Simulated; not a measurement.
Single-point calculation of MnPt₃

- system: MnPt₃ (4 atoms in the cell)
- method: DFT PBE, scalar-relativistic, plane waves, PAW, spin-polarised

The structure derives from an entry of the Crystallography Open Database. It belongs to a series of runs on one base structure; here: functional: PBE. Figures and captions count atoms from 1; the log counts them from 0 in places.

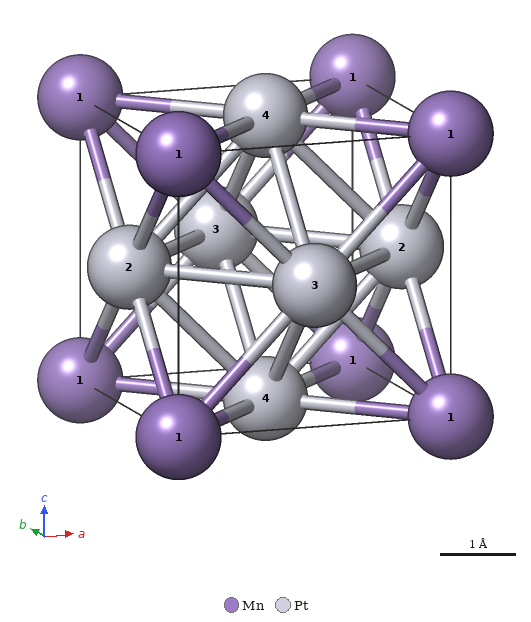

Fig. 1: The structure (ball-and-stick view of the cell of the calculation, seen slightly off an axis; atoms are numbered from 1 in the order of the input). An atom can appear more than once, as a periodic image.

## The input
```yaml
crystal:
  lattice:
    - [3.897, 0.0, 0.0]
    - [0.0, 3.897, 0.0]
    - [0.0, 0.0, 3.897]
  atoms:
    - { symbol: Mn, position: [0.0, 0.0, 0.0], spin: 4.44 }
    - { symbol: Pt, position: [0.0, 0.5, 0.5], spin: 0.21 }
    - { symbol: Pt, position: [0.5, 0.0, 0.5], spin: 0.21 }
    - { symbol: Pt, position: [0.5, 0.5, 0.0], spin: 0.21 }
basis:
  ecutwfc: 420
kpoints:
  mp_grid: { grid: [12, 12, 12] }
hamiltonian:
  xc: pbe
scf:
  occupations: { method: gaussian, width: 0.1 }
output:
  forces: true
  stress: true
  eigenvalues: true
  populations: true
  write_density: true
  write_potential: true
  elf: true
  volumetric_format: npy
magnetization:
  spin_polarized: true
```

Hardware: 1 thread of Intel Xeon @ 2.50GHz (Skylake/Cascade Lake), 189 GiB of memory available, shared host.

Launch command:
```bash
dft run input.yaml --threads 1 --pin off --max-ram 2560MiB --backend cpu --events-out ev --progress --plain --runs-dir out
```

## The program's output
```
Engine: dft, x86_64-unknown-linux-gnu
Pseudopotentials: kind: paw
Pseudopotential: Mn, paw, valence charge 15, recommended cutoff 420 eV (normal), Mn.paw
Pseudopotential: Pt, paw, valence charge 18, recommended cutoff 420 eV (normal), Pt.paw
Functional definition: PBE
  parameter kappa = 0.804
  parameter beta = 0.06672455060314922
  exchange = pbe_x(kappa = kappa, mu = beta*pi^2/3)
  correlation = pbe_c(beta = beta)
Crystal: 4 atoms, lattice volume = 59.182 Å³
Basis set: ecut = 420 eV, 1189 PW (Γ), exchange–correlation on 54×54×54 points (8 copies of the dense FFT grid, shifted against one another)
Bands: 45, of which v1, the nominal top of the filled ones, is band 35 counted from 1 (34 counted from 0)
Symmetry: 48 space group operations
Space group: Pm-3m (ITA 221), of the structure as read, at distance tolerance 3.9e-5 Å
Magnetic group: BNS 221.92 (UNI 1594), of the structure as read, at distance tolerance 3.9e-5 Å
k-points: 84 of 1728
Non-local potential: Mn, projectors of the file, l = 0: 3, l = 1: 2, l = 2: 3, l = 3: 1
Non-local potential: Pt, projectors of the file, l = 0: 3, l = 1: 2, l = 2: 2, l = 3: 1
PAW form: soft (Blöchl's): semilocal exchange-correlation on the pseudo side does not see the compensation charge
PAW one-centre angular grid: Mn, 590 points (default); XC on 64 Gauss nodes
PAW one-centre angular grid: Pt, 590 points (default); XC on 64 Gauss nodes
Initial density: superposition of atomic densities (chi_scale 0.1, normalization cell, long waves kept (reshape's long-wave potential 0.00 eV rms))
Starting moments: Σ|m| = 5.07 μB on 4 of 4 sites
Initial wavefunctions: pseudopotential atomic-orbital guess
Functional: x = pbe(κ = 0.804, μ = 0.2195149727645171), c = pbe(β = 0.06672455060314922)
SCF iter   1: F=—  HF=-41470.522345 eV  |F-HF|=—  |Δ(HF+E_count)|=         —  Δρ=8.58e-2 (↑6.51e-2 ↓8.58e-2)  dr2=1.86e1  dr2_m=1.14e-1  M=4.323 μB ∫|m|=4.415 μB  β_m=0.30  ethr=3.10e-3  ⟨swp⟩=5.8  Hψ=24569  notcnv=0  defer=46
Mixer restart at iter 1: flushing history
preconditioner: auto → Kerker (q_TF=auto, 2.799 Å⁻¹)  [metal: Δε(μ)=0.012 eV  Ē_g=9.242 eV  σ=0.100 eV  W_gap=0.07  n_scr=26 (ndim 8)  ℏωp=29.4 eV  f_vac=0.000  D(μ)=2.83/eV (n_scr^D=26)]
spin=Collinear: Kerker preconditioning applied to the charge; magnetization (m = ρ↑ − ρ↓) channel mixes plain (no charge-response kernel on spin).
SCF iter   2: F=—  HF=-41470.289712 eV  |F-HF|=—  |Δ(HF+E_count)|=   2.33e-1  Δρ=5.45e-2 (↑3.79e-2 ↓5.45e-2)  dr2=7.78e0  dr2_m=9.84e-2  M=4.284 μB ∫|m|=4.411 μB  β_m=0.51  ethr=3.10e-3  ⟨swp⟩=2.7  Hψ=13856  notcnv=0  defer=609
SCF iter   3: F=—  HF=-41469.330014 eV  |F-HF|=—  |Δ(HF+E_count)|=   9.60e-1  Δρ=1.35e-2 (↑1.10e-2 ↓1.35e-2)  dr2=7.14e-1  dr2_m=3.78e-3  M=4.265 μB ∫|m|=4.463 μB  β_m=0.57  ethr=3.10e-3  ⟨swp⟩=2.4  Hψ=12755  notcnv=0  defer=603
SCF iter   4: F=—  HF=-41469.136026 eV  |F-HF|=—  |Δ(HF+E_count)|=   1.94e-1  Δρ=8.85e-3 (↑8.63e-3 ↓8.85e-3)  dr2=1.11e-1  dr2_m=7.74e-4  M=4.244 μB ∫|m|=4.467 μB  β_m=0.78  ethr=1.03e-3  ⟨swp⟩=2.1  Hψ=10159  notcnv=0  defer=607
SCF iter   5: F=—  HF=-41469.247173 eV  |F-HF|=—  |Δ(HF+E_count)|=   1.11e-1  Δρ=5.18e-3 (↑2.03e-3 ↓5.18e-3)  dr2=2.50e-2  dr2_m=1.87e-3  M=4.225 μB ∫|m|=4.457 μB  β_m=0.89  ethr=1.61e-4  ⟨swp⟩=2.0  Hψ=12364  notcnv=0  defer=607
SCF iter   6: F=—  HF=-41469.257883 eV  |F-HF|=—  |Δ(HF+E_count)|=   1.07e-2  Δρ=1.90e-3 (↑1.90e-3 ↓4.30e-4)  dr2=1.99e-3  dr2_m=4.00e-4  M=4.222 μB ∫|m|=4.460 μB  β_m=0.95  ethr=3.62e-5  ⟨swp⟩=2.0  Hψ=13993  notcnv=0  defer=608
SCF iter   7: F=—  HF=-41469.257589 eV  |F-HF|=—  |Δ(HF+E_count)|=   2.94e-4  Δρ=2.78e-4 (↑2.76e-4 ↓2.78e-4)  dr2=1.79e-4  dr2_m=9.30e-7  M=4.219 μB ∫|m|=4.457 μB  β_m=0.93  ethr=2.88e-6  ⟨swp⟩=1.9  Hψ=9444  notcnv=0  defer=606
SCF iter   8: F=—  HF=-41469.257547 eV  |F-HF|=—  |Δ(HF+E_count)|=   4.15e-5  Δρ=7.89e-5 (↑5.08e-5 ↓7.89e-5)  dr2=8.69e-6  dr2_m=1.03e-6  M=4.218 μB ∫|m|=4.456 μB  β_m=0.97  ethr=2.60e-7  ⟨swp⟩=1.6  Hψ=8517  notcnv=0  defer=606
SCF iter   9: F=—  HF=-41469.257548 eV  |F-HF|=—  |Δ(HF+E_count)|=   1.33e-6  Δρ=3.56e-5 (↑3.56e-5 ↓2.24e-5)  dr2=2.24e-7  dr2_m=4.17e-7  M=4.217 μB ∫|m|=4.456 μB  β_m=0.95  ethr=1.26e-8  ⟨swp⟩=2.1  Hψ=10372  notcnv=0  defer=606
SCF iter  10: F=—  HF=-41469.257548 eV  |F-HF|=—  |Δ(HF+E_count)|=   3.91e-8  Δρ=6.15e-6 (↑6.15e-6 ↓3.57e-6)  dr2=5.14e-8  dr2_m=3.45e-9  M=4.217 μB ∫|m|=4.456 μB  β_m=0.98  ethr=3.25e-10  ⟨swp⟩=2.0  Hψ=10946  notcnv=0  defer=606
SCF iter  11: F=-41469.257548 eV  HF=-41469.257548 eV  |F-HF|=6.32e-8  |Δ(HF+E_count)|=   1.93e-9  Δρ=5.06e-6 (↑5.06e-6 ↓4.63e-6)  dr2=6.65e-8  dr2_m=3.72e-10  M=4.217 μB ∫|m|=4.456 μB  ethr=7.45e-11  ⟨swp⟩=11.1  Hψ=50826  notcnv=0
SCF 1 converged in 11 iterations: F = -41469.257548 eV  dr2 = 6.65e-8
  greatest PAW one-centre occupation: 1.002 electrons in one spin orbital (limit 2), on the Mn atom at site 0 (counted from 0), in its partial waves of l = 1
```

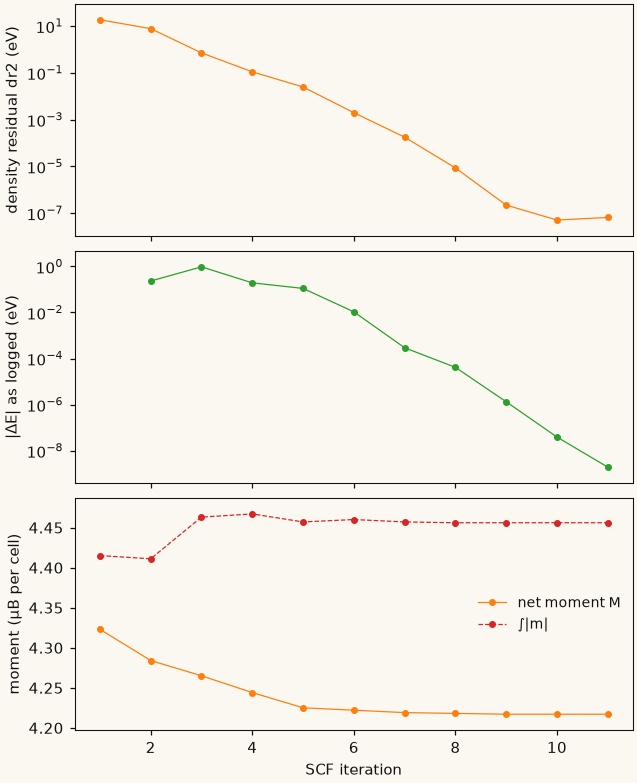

Fig. 2: Convergence of the self-consistent field: density residual dr2, size of the energy change and magnetic moment against the SCF iteration. The residual falls almost steadily, with no more than small rises. The net moment goes from 4.3 to 4.2 μB per cell.

```
SCF converged after 11 iterations
Magnetization: 4.2173 μB (36.6087 up, 32.3913 down)
Absolute magnetization: 4.4581 μB (∫|ρ↑−ρ↓|, with the PAW one-centre terms)
Spin contamination: 0.2172 ħ² per cell (⟨S²⟩ above its minimum at these occupations)
Per-site moments (μB) at R_I (Å): [(3.7562297517996295, 1.1366829895921402), (0.15195536754444572, 1.1366829895921402), (0.15195536754444638, 1.1366829895921402), (0.15195536754444622, 1.1366829895921402)]
Free energy (F): -41469.257548 eV
Harris-Foulkes:  -41469.257548 eV  (|F-HF|=6.32e-8)
Internal energy: -41469.242189 eV  (E = F + TS)
E sigma→0 (E₀):  -41469.249869 eV
Entropy (-TS):   -0.015359 eV (-3.840 meV/atom)
Fermi energy:    21.515512 eV
--- Per-component energies (eV) ---
  E_band       = -625.367904
  E_kinetic    = 2216.278271
  E_local      = -6247.933831  (includes V_loc(G=0)·N_el)
  E_nonlocal   = 845.110021
  E_hartree    = 2392.724949
  E_xc         = -899.738727
  E_vxc        = -1054.968507  (∫ρ·V_xc dr)
  E_paw        = -29665.351607  (= ΣΔE_a)
  E_vpaw       = -1169.305554  (= ΣTr[D̂ρ^β])
  E_aug_tail   = 0.000549  (compensation charges beyond the density's cutoff)
  E_ewald      = -10110.331814
  E_smearing   = -0.015359  (= −TS)
  E_closure    = 0.000000  (closes the sum)
  Σ components = -41469.257548   (vs F -41469.257548, Δ=0.00e0)
--- Forces (eV/Å), atoms counted from 1 ---
  atom   1  Mn     0.00000000     0.00000000     0.00000000
  atom   2  Pt     0.00000000     0.00000000    -0.00000000
  atom   3  Pt     0.00000000    -0.00000000     0.00000000
  atom   4  Pt     0.00000000     0.00000000    -0.00000000
  max |Σ_I F_I| component: 9.47e-29 eV/Å
--- Stress (GPa, compression-positive) ---
        5.262673       0.000000       0.000000
        0.000000       5.262673       0.000000
        0.000000       0.000000       5.262673
  P = ⅓ Tr σ = 5.2627 GPa (52.627 kbar)
--- Band table (eV; the first three rows and the last of 168) ---
  k-point 0 ↑: bands = ["-76.9925", "-76.9560", "-76.9560", "-59.4849", "-31.3973", "-31.3973", "-31.3973", "-31.1567", "-31.1567", "-31.1567", "-31.0557", "-31.0557", "-31.0557", "-28.2224", "-28.2224", "-28.2224", "11.7391", "14.5173", "15.1332", "15.1332", "15.3372", "15.3372", "15.3372", "18.1633", "18.1633", "18.1633", "19.9055", "19.9055", "21.1205", "21.1205", "21.3267", "21.3267", "21.3267", "21.6143", "22.0844", "22.0844", "22.0844", "23.2885", "23.2885", "23.2885", "29.9351", "29.9351", "31.6789", "32.5551", "32.5551"]
  k-point 1 ↑: bands = ["-76.9919", "-76.9565", "-76.9560", "-59.4849", "-31.3940", "-31.3940", "-31.3917", "-31.1576", "-31.1576", "-31.1570", "-31.0617", "-31.0581", "-31.0581", "-28.2229", "-28.2226", "-28.2226", "11.8298", "14.5762", "15.1611", "15.2053", "15.3704", "15.3906", "15.3906", "18.1110", "18.2001", "18.2001", "19.8524", "19.9247", "21.0342", "21.0497", "21.0497", "21.0868", "21.3257", "21.5342", "21.7301", "21.7301", "22.0846", "22.8442", "23.8734", "23.8734", "29.8811", "30.1212", "31.7961", "32.6108", "32.6108"]
  k-point 2 ↑: bands = ["-76.9903", "-76.9581", "-76.9560", "-59.4849", "-31.3846", "-31.3846", "-31.3754", "-31.1605", "-31.1605", "-31.1576", "-31.0791", "-31.0645", "-31.0645", "-28.2243", "-28.2231", "-28.2231", "12.0976", "14.7440", "15.2364", "15.4150", "15.4678", "15.5501", "15.5501", "17.9617", "18.3082", "18.3082", "19.6973", "19.9805", "20.3292", "20.3292", "20.7911", "20.9654", "21.3226", "21.3226", "21.3231", "21.3245", "21.8184", "22.0853", "24.8857", "24.8857", "29.7317", "30.0358", "32.5259", "32.5259", "32.7764"]
  k-point 83 ↓: bands = ["-76.8632", "-76.8632", "-76.8632", "-55.3850", "-31.4136", "-31.2027", "-31.2027", "-31.2027", "-30.9793", "-30.9793", "-30.9085", "-30.9085", "-30.9085", "-24.2071", "-24.2071", "-24.2071", "14.8561", "14.8561", "14.8561", "15.0222", "17.7391", "17.7391", "17.7391", "18.7383", "18.7383", "18.7383", "19.5032", "19.5032", "21.1234", "21.1807", "21.1807", "21.1807", "21.7735", "21.7735", "21.7735", "23.4780", "23.4780", "23.4780", "23.8851", "23.8851", "27.4915", "27.4915", "27.4915", "29.8991", "36.3044"]
--- Löwdin populations: 4 sites ---
  site symbol       q [e]    m [muB]
     0     Mn     14.4647     3.8553
     1     Pt     17.9588     0.1430
     2     Pt     17.9588     0.1430
     3     Pt     17.9588     0.1430
  spilling = 0.009548 (of n_electrons = 69.000000)
```

## File populations.tsv
```
# site	symbol	l	j	q_up	q_dn
# orbitals = lowdin
# n_electrons = 69.000000
# spilling = 0.009548
0	Mn	0_3S	-	0.999567	0.999697
0	Mn	0_4S	-	0.405348	0.430939
0	Mn	1_3P	-	2.999404	2.999152
0	Mn	2_3D	-	4.755682	0.874874
1	Pt	0_5S	-	0.991577	0.991435
1	Pt	0_6S	-	0.493563	0.524975
1	Pt	1_5P	-	2.998470	2.998247
1	Pt	2_5D	-	4.567301	4.393278
2	Pt	0_5S	-	0.991577	0.991435
2	Pt	0_6S	-	0.493563	0.524975
2	Pt	1_5P	-	2.998470	2.998247
2	Pt	2_5D	-	4.567301	4.393278
3	Pt	0_5S	-	0.991577	0.991435
3	Pt	0_6S	-	0.493563	0.524975
3	Pt	1_5P	-	2.998470	2.998247
3	Pt	2_5D	-	4.567301	4.393278
```

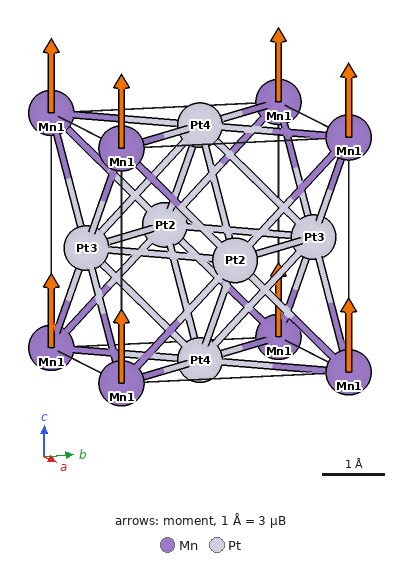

Fig. 3: Magnetic moments of the sites as orange arrows (ball-and-stick view of the cell of the calculation, seen slightly off an axis; atoms are numbered from 1 in the order of the input); small moments hardly show. The run is collinear, so the axis drawn is arbitrary. Site moments: Mn1 (3.76 μB); all 3 Pt atoms (0.15 μB). They are counted near the atoms and needn't add up to the moment of the cell.

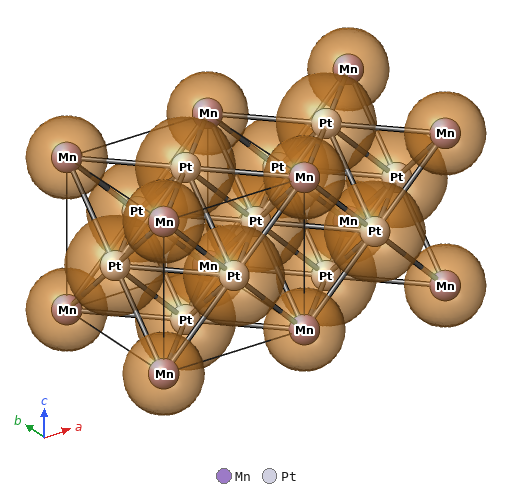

Fig. 4: Isosurface of the valence charge density (pseudo) at 0.5 e/Å³ (orange), seen at an oblique angle. Sticks mark near contacts. The outline is the cell set on symmetry axes. At this value the density breaks into separate islands; it holds about 85 % of the electrons treated as valence (semicore included). It is pinched off along the Mn–Pt (2.76 Å) and Pt–Pt (2.76 Å) contacts. On the grid the lowest density along these lines, outside the cores, is 0.28 e/Å³ (Mn–Pt, 2.76 Å) and 0.4 e/Å³ (Pt–Pt, 2.76 Å). The fields are those of the smooth PAW valence density.

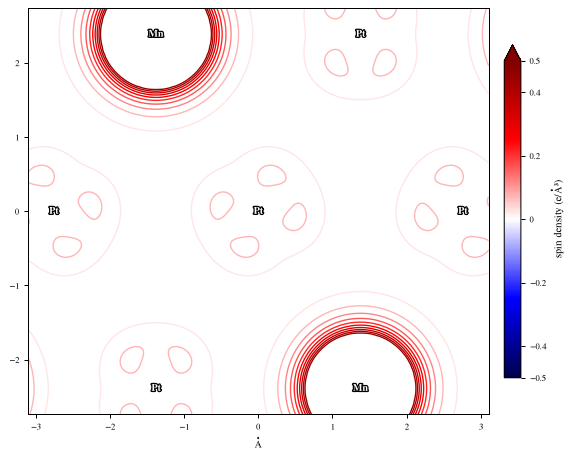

Fig. 5: Spin density on the (111) plane of the conventional cell. Atoms in the plane: Mn and Pt. The cell of the calculation (4 atoms) carries 4.2 μB net.

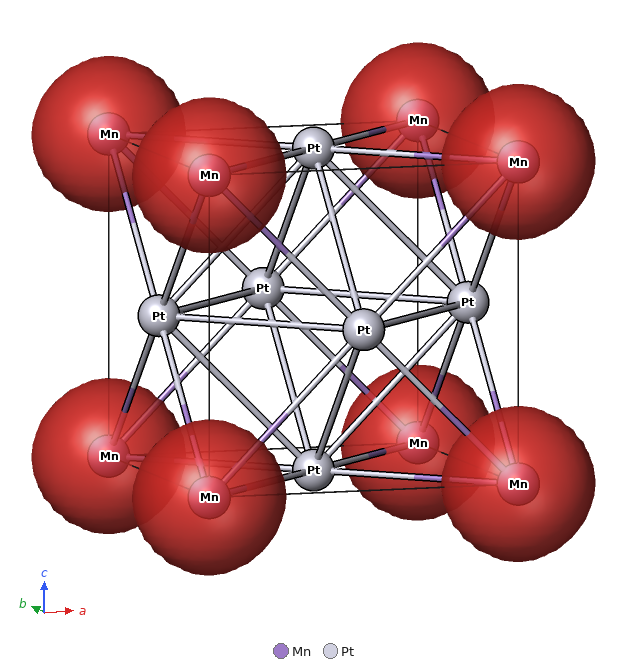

Fig. 6: Isosurfaces of the spin density at +0.2 (red) and −0.2 e/Å³ (blue), seen slightly off an axis. Sticks mark near contacts. The outline is the cell set on symmetry axes. The cell of the calculation (4 atoms) carries 4.2 μB net. Only one sign reaches the isovalue.

## Key numbers

- outcome: converged
- space group (tolerance 0.01 Å): Pm-3m (221)
- electrons treated: 69
- free energy: −41469.2575 eV
- Fermi energy: 21.516 eV
- gap on the k-point mesh: none (metallic)
- net moment of the cell: 4.22 μB
- integrated absolute moment: 4.46 μB
- pressure: 5.26 GPa
- largest force (length of the vector): under 0.001 eV/Å
- wall time: 75 s
- peak memory: 0.61 GiB

Spin–orbit coupling is left out, which matters for Pt. The cell is under a pressure of 5.3 GPa at this level, so it is not at its equilibrium volume.
